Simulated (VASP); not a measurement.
Efg calculation, with input and output: TaSi7S16 (charge +1) (part 1 of 3)

- system: TaSi7S16 (defect cell, 24 atoms in the cell, total charge +1)
- method: Kohn-Sham DFT of a periodic cell, PBE, VASP PAW PBE potentials, recommended, no spin polarisation (VASP 6.6.1)

The structure derives from an entry of the Crystallography Open Database. It belongs to a series of runs on one base structure; here: Ta on a Si site, charge +1, host positions.

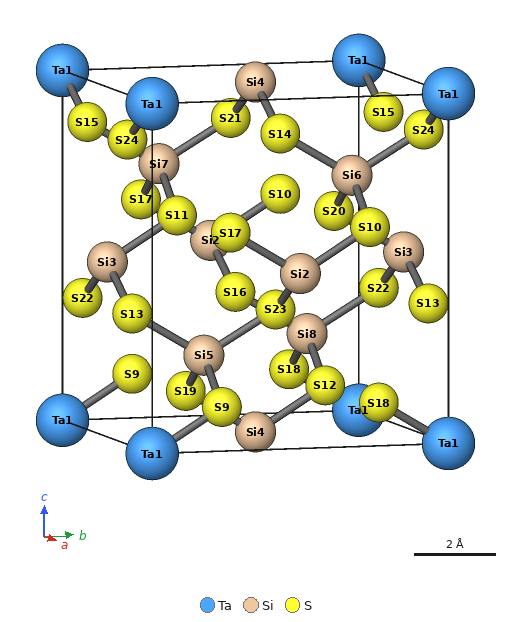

Fig. 1: The structure as given in the input (ball-and-stick view of the reduced cell, seen slightly off an axis; atoms are numbered from 1 in the order of the input). An atom can appear more than once, as a periodic image.

INCAR
```
SYSTEM = TaSi7S16
ALGO = Fast
EDIFF = 1E-8
ENCUT = 520
GGA = PE
ISIF = 2
ISMEAR = -1
LASPH = .True.
LCHARG = .False.
LEFG = .True.
LREAL = Auto
LWAVE = .False.
NBANDS = 86
NELECT = 134.0
NELM = 100
PREC = Accurate
SIGMA = 0.01
```

KPOINTS
```
k-points
0
Gamma
  3 3 3
  0 0 0
```

POSCAR
```
TaSi7S16
1.0
    0.0000000000      0.0000000000      8.7180000000
    5.4200000000     -5.4200000000      0.0000000000
    5.4200000000      5.4200000000     -8.7180000000
Ta Si S
1 7 16
Direct
    0.0000000000      0.0000000000      0.0000000000
    0.0000000000      0.0000000000      0.5000000000
    0.5000000000      0.5000000000      0.0000000000
    0.5000000000      0.5000000000      0.5000000000
    0.5000000000      0.7500000000      0.2500000000
    0.5000000000      0.7500000000      0.7500000000
    0.0000000000      0.2500000000      0.2500000000
    0.0000000000      0.2500000000      0.7500000000
    0.3636000000      0.9886000000      0.2386000000
    0.3636000000      0.9886000000      0.7386000000
    0.8636000000      0.4886000000      0.2386000000
    0.8636000000      0.4886000000      0.7386000000
    0.3864000000      0.7386000000      0.0114000000
    0.3864000000      0.7386000000      0.5114000000
    0.8864000000      0.2386000000      0.0114000000
    0.8864000000      0.2386000000      0.5114000000
    0.8864000000      0.0114000000      0.2614000000
    0.8864000000      0.0114000000      0.7614000000
    0.3864000000      0.5114000000      0.2614000000
    0.3864000000      0.5114000000      0.7614000000
    0.3636000000      0.2614000000      0.4886000000
    0.3636000000      0.2614000000      0.9886000000
    0.8636000000      0.7614000000      0.4886000000
    0.8636000000      0.7614000000      0.9886000000
```

Run as:
```bash
cat potpaw_PBE.64/Ta_pv/POTCAR potpaw_PBE.64/Si/POTCAR potpaw_PBE.64/S/POTCAR > POTCAR
mpirun -np 1 vasp_std > vasp.out
```

OSZICAR
```
N       E                     dE             d eps       ncg     rms          rms(c)
DAV:   1     0.761030021055E+03    0.76103E+03   -0.58788E+04  1096   0.135E+03
DAV:   2    -0.636990819284E+02   -0.82473E+03   -0.79229E+03  1268   0.245E+02
DAV:   3    -0.135209499986E+03   -0.71510E+02   -0.70654E+02  1240   0.737E+01
DAV:   4    -0.137254579462E+03   -0.20451E+01   -0.20299E+01  1288   0.141E+01
DAV:   5    -0.137324323100E+03   -0.69744E-01   -0.69624E-01  1296   0.253E+00    0.427E+01
RMM:   6    -0.133754019982E+03    0.35703E+01   -0.70690E+00  1177   0.635E+00    0.249E+01
RMM:   7    -0.133416346845E+03    0.33767E+00   -0.61298E+00  1206   0.584E+00    0.666E+00
RMM:   8    -0.133379853327E+03    0.36494E-01   -0.48483E-01  1253   0.241E+00    0.184E+00
RMM:   9    -0.133356472616E+03    0.23381E-01   -0.15313E-01  1257   0.118E+00    0.506E-01
RMM:  10    -0.133356710492E+03   -0.23788E-03   -0.29034E-02  1464   0.480E-01    0.233E-01
RMM:  11    -0.133356925579E+03   -0.21509E-03   -0.49002E-03  1406   0.220E-01    0.116E-01
RMM:  12    -0.133356985103E+03   -0.59523E-04   -0.18068E-03  1458   0.118E-01    0.764E-02
RMM:  13    -0.133356947704E+03    0.37398E-04   -0.35865E-04  1304   0.634E-02    0.142E-02
RMM:  14    -0.133356954540E+03   -0.68353E-05   -0.11138E-04  1454   0.318E-02    0.149E-02
RMM:  15    -0.133356956353E+03   -0.18139E-05   -0.20386E-05  1560   0.116E-02    0.106E-02
RMM:  16    -0.133356956476E+03   -0.12273E-06   -0.22331E-06  1518   0.377E-03    0.529E-03
RMM:  17    -0.133356956540E+03   -0.63750E-07   -0.39935E-07  1338   0.169E-03    0.123E-03
RMM:  18    -0.133356956633E+03   -0.92650E-07   -0.11700E-07  1300   0.906E-04    0.900E-04
RMM:  19    -0.133356956634E+03   -0.14406E-08   -0.16372E-08   870   0.370E-04
   1 F= -.13335696E+03 E0= -.13335696E+03  d E =-.927139E-11
```

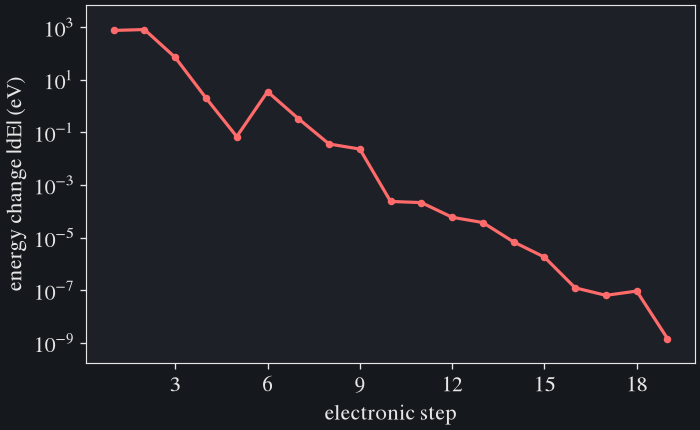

Fig. 2: Convergence of the self-consistent field: energy change |dE| against the electronic step. It takes 19 electronic steps. The density is held fixed in the first few steps, and dE rises again when its update begins.

Parts of OUTCAR
```
SYSTEM = TaSi7S16
   EDIFF = 1E-8
   ENCUT = 520
   GGA = PE
   ISIF = 2
   ISMEAR = -1
   LASPH = .True.
   LREAL = Auto
   NELECT = 134.0
   NELM = 100
   PREC = Accurate

 ion  position               nearest neighbor table
   1  0.000  0.000  0.000-   9 2.13  15 2.13  18 2.13  24 2.13
   2  0.000  0.000  0.500-  10 2.13  16 2.13  17 2.13  23 2.13
   3  0.500  0.500  0.000-  11 2.13  13 2.13  20 2.13  22 2.13
   4  0.500  0.500  0.500-  12 2.13  14 2.13  19 2.13  21 2.13
   5  0.500  0.750  0.250-   9 2.13  13 2.13  19 2.13  23 2.13
   6  0.500  0.750  0.750-  10 2.13  14 2.13  20 2.13  24 2.13
   7  0.000  0.250  0.250-  11 2.13  15 2.13  17 2.13  21 2.13
   8  0.000  0.250  0.750-  12 2.13  16 2.13  18 2.13  22 2.13
   9  0.364  0.989  0.239-   1 2.13   5 2.13
  10  0.364  0.989  0.739-   2 2.13   6 2.13
  11  0.864  0.489  0.239-   3 2.13   7 2.13
  12  0.864  0.489  0.739-   4 2.13   8 2.13
  13  0.386  0.739  0.011-   3 2.13   5 2.13
  14  0.386  0.739  0.511-   4 2.13   6 2.13
  15  0.886  0.239  0.011-   1 2.13   7 2.13
  16  0.886  0.239  0.511-   2 2.13   8 2.13
  17  0.886  0.011  0.261-   2 2.13   7 2.13
  18  0.886  0.011  0.761-   1 2.13   8 2.13
  19  0.386  0.511  0.261-   4 2.13   5 2.13
  20  0.386  0.511  0.761-   3 2.13   6 2.13
  21  0.364  0.261  0.489-   4 2.13   7 2.13
  22  0.364  0.261  0.989-   3 2.13   8 2.13
  23  0.864  0.761  0.489-   2 2.13   5 2.13
  24  0.864  0.761  0.989-   1 2.13   6 2.13

  LATTYP: Found a simple tetragonal cell.
 ALAT       =     7.6650375081
 C/A-ratio  =     1.1373721252

  Lattice vectors:

 A1 = (   5.4200000000,   5.4200000000,   0.0000000000)
 A2 = (   5.4200000000,  -5.4200000000,   0.0000000000)
 A3 = (   0.0000000000,   0.0000000000,  -8.7180000000)

Analysis of symmetry for initial positions (statically):
=====================================================================
 Subroutine PRICEL returns:
 Original cell was already a primitive cell.

 Routine SETGRP: Setting up the symmetry group for a
 simple tetragonal supercell.

 Subroutine GETGRP returns: Found  4 space group operations
 (whereof  4 operations were pure point group operations)
 out of a pool of 16 trial point group operations.

The static configuration has the point symmetry S_4 .

Analysis of symmetry for dynamics (positions and initial velocities):
=====================================================================
 Subroutine PRICEL returns:
 Original cell was already a primitive cell.

 Routine SETGRP: Setting up the symmetry group for a
 simple tetragonal supercell.

 Subroutine GETGRP returns: Found  4 space group operations
 (whereof  4 operations were pure point group operations)
 out of a pool of 16 trial point group operations.

The dynamic configuration has the point symmetry S_4 .

 Subroutine INISYM returns: Found  4 space group operations
 (whereof  4 operations are pure point group operations),
 and found     1 'primitive' translations

----------------------------------------------------------------------------------------

                                     Primitive cell

  volume of cell :     512.2069

  direct lattice vectors                    reciprocal lattice vectors
     0.000000000  0.000000000  8.718000000     0.092250923  0.092250923  0.114705208
     5.420000000 -5.420000000  0.000000000     0.092250923 -0.092250923  0.000000000
     5.420000000  5.420000000 -8.718000000     0.092250923  0.092250923  0.000000000

  length of vectors
     8.718000000  7.665037508 11.608459157     0.173717443  0.130462506  0.130462506

  position of ions in fractional coordinates (direct lattice)
     0.000000000  0.000000000  0.000000000
     1.000000000  0.000000000  0.500000000
     0.500000000  0.500000000  0.000000000
     0.500000000  0.500000000  0.500000000
     0.500000000  0.750000000  0.250000000
     0.500000000  0.750000000  0.750000000
     1.000000000  0.250000000  0.250000000
     1.000000000  0.250000000  0.750000000
     0.363600000  0.988600000  0.238600000
     0.363600000  0.988600000  0.738600000
     0.863600000  0.488600000  0.238600000
     0.863600000  0.488600000  0.738600000
     0.386400000  0.738600000  0.011400000
     0.386400000  0.738600000  0.511400000
     0.886400000  0.238600000  0.011400000
     0.886400000  0.238600000  0.511400000
     0.886400000  0.011400000  0.261400000
     0.886400000  0.011400000  0.761400000
     0.386400000  0.511400000  0.261400000
     0.386400000  0.511400000  0.761400000
     0.363600000  0.261400000  0.488600000
     0.363600000  0.261400000  0.988600000
     0.863600000  0.761400000  0.488600000
     0.863600000  0.761400000  0.988600000

  ion indices of the primitive-cell ions
   primitive index   ion index
                 1           1
                 2           2
                 3           3
                 4           4
                 5           5
                 6           6
                 7           7
                 8           8
                 9           9
                10          10
                11          11
                12          12
                13          13
                14          14
                15          15
                16          16
                17          17
                18          18
                19          19
                20          20
                21          21
                22          22
                23          23
                24          24

----------------------------------------------------------------------------------------

 KPOINTS: k-points

Automatic generation of k-mesh.
 Grid dimensions read from file:
 generate k-points for:    3    3    3

 Generating k-lattice:

  Cartesian coordinates                     Fractional coordinates (reciprocal lattice)
     0.030750308  0.030750308  0.038235069     0.333333333  0.000000000 -0.000000000
     0.030750308 -0.030750308  0.000000000     0.000000000  0.333333333  0.000000000
     0.030750308  0.030750308  0.000000000     0.000000000  0.000000000  0.333333333

  Length of vectors
     0.057905814  0.043487502  0.043487502

  Shift w.r.t. Gamma in fractional coordinates (k-lattice)
     0.000000000  0.000000000  0.000000000

 Subroutine IBZKPT returns following result:
 ===========================================

 Found      6 irreducible k-points:

 Following reciprocal coordinates:
            Coordinates               Weight
  0.000000  0.000000  0.000000      1.000000
  0.333333  0.000000  0.000000      8.000000
  0.000000  0.333333  0.000000      4.000000
  0.333333  0.333333  0.000000      8.000000
 -0.333333  0.000000  0.333333      2.000000
  0.000000  0.333333  0.333333      4.000000
   k-points           NKPTS =      6   k-points in BZ     NKDIM =      6   number of bands    NBANDS=     86
   number of dos      NEDOS =    301   number of ions     NIONS =     24
   total plane-waves  NPLWV = 378000
   dimension x,y,z NGX =    70 NGY =   60 NGZ =   90
   dimension x,y,z NGXF=   140 NGYF=  120 NGZF=  180
   ions per type =               1   7  16
   NGX,Y,Z   is equivalent  to a cutoff of  13.35, 13.01, 12.89 a.u.
   NGXF,Y,Z  is equivalent  to a cutoff of  26.70, 26.03, 25.78 a.u.
 SYSTEM =  TaSi7S16
   PREC   = accura    normal or accurate (medium, high low for compatibility)
   ISTART =      0    job   : 0-new  1-cont  2-samecut
   ICHARG =      2    charge: 1-file 2-atom 10-const
   ISPIN  =      1    spin polarized calculation?
   LNONCOLLINEAR =      F non collinear calculations
   LSORBIT =      F    spin-orbit coupling
   LASPH  =      T    aspherical Exc in radial PAW
   ENCUT  =  520.0 eV  38.22 Ry    6.18 a.u.  16.21 14.25 21.58*2*pi/ulx,y,z
   NELM   =    100;   NELMIN=  2; NELMDL= -5     # of ELM steps
   EDIFF  = 0.1E-07   stopping-criterion for ELM
   LREAL  =      T    real-space projection
   EDIFFG = 0.1E-06   stopping-criterion for IOM
   NSW    =      0    number of steps for IOM
   IBRION =     -1    ionic relax: 0-MD 1-quasi-New 2-CG
   NFREE  =      0    steps in history (QN), initial steepest desc. (CG)
   ISIF   =      2    stress and relaxation
   ISYM   =      2    0-nonsym 1-usesym 2-fastsym
   POTIM  = 0.5000    time-step for ionic-motion
   TEBEG  =    0.0;   TEEND  =   0.0 temperature during run
   PSTRESS=    0.0 pullay stress
   NELECT =     134.0000    total number of electrons
   NUPDOWN=      -1.0000    fix difference up-down
   EMIN   =  10.00;   EMAX   =-10.00  energy-range for DOS
   EFERMI =   0.00;   METHOD = LEGACY
   ISMEAR =    -1;   SIGMA  =   0.01  broadening in eV -4-tet -1-fermi 0-gaus
   EFERMI_NEDOS =   21; number of points for ismear=-14 and -15
   IALGO  =     68    algorithm
   IMIX   =      4    mixing-type and parameters
     AMIX     =   0.40;   BMIX     =  1.00
     AMIX_MAG =   1.60;   BMIX_MAG =  1.00
  volume/ion in A,a.u.               =      21.34       144.02
  Fermi-wavevector in a.u.,A,eV,Ry     =   1.047035  1.978610 14.915832  1.096283
  Thomas-Fermi vector in A             =   2.181898
   LORBIT       =      0    0 simple, 1 ext, 2 COOP (PROOUT), +10 PAW based schemes
   GGA     = PE    functional components
   LHFCALC =     F    Hartree Fock is set to
   AEXX    =    0.0000 exact exchange contribution
   IVDW    =     0    specifies the selected vdW correction
   LEPSILON=     F    determine dielectric tensor
   LRPA    =     F    only Hartree local field effects (RPA)
 non-spin polarized calculation
 RMM-DIIS sequential band-by-band and
  energy-cutoff  :      520.00
  volume of cell :      512.21
 maximum number of plane-waves:     13841
 NGX is ok and might be reduce to    70
   NGX = 33   NGY = 29   NGZ = 43

 number of electron     134.0000008 magnetization

 Free energy of the ion-electron system (eV)
  ---------------------------------------------------
  ext. energy  EPLUGINS =         0.00000000
  ---------------------------------------------------
  free energy    TOTEN  =      -133.35695663 eV

  energy without entropy =     -133.35695663  energy(sigma->0) =     -133.35695663

 E-fermi :   3.3198     XC(G=0):  -9.0842     alpha+bet :-10.1290

 val. band max:        3.0905370881   @ k =   0.0000   0.3333   0.3333
 cond. band min:       4.8235956777   @ k =   0.0000   0.0000   0.0000
 fundamental gap:      1.7330585895
 Fermi energy:         3.3198326721
```

The VASP run behind this (24 atoms in its input) took 12 min of wall time on one MPI rank of Intel Xeon Platinum 8488C (Sapphire Rapids). The machine was shared with other jobs.
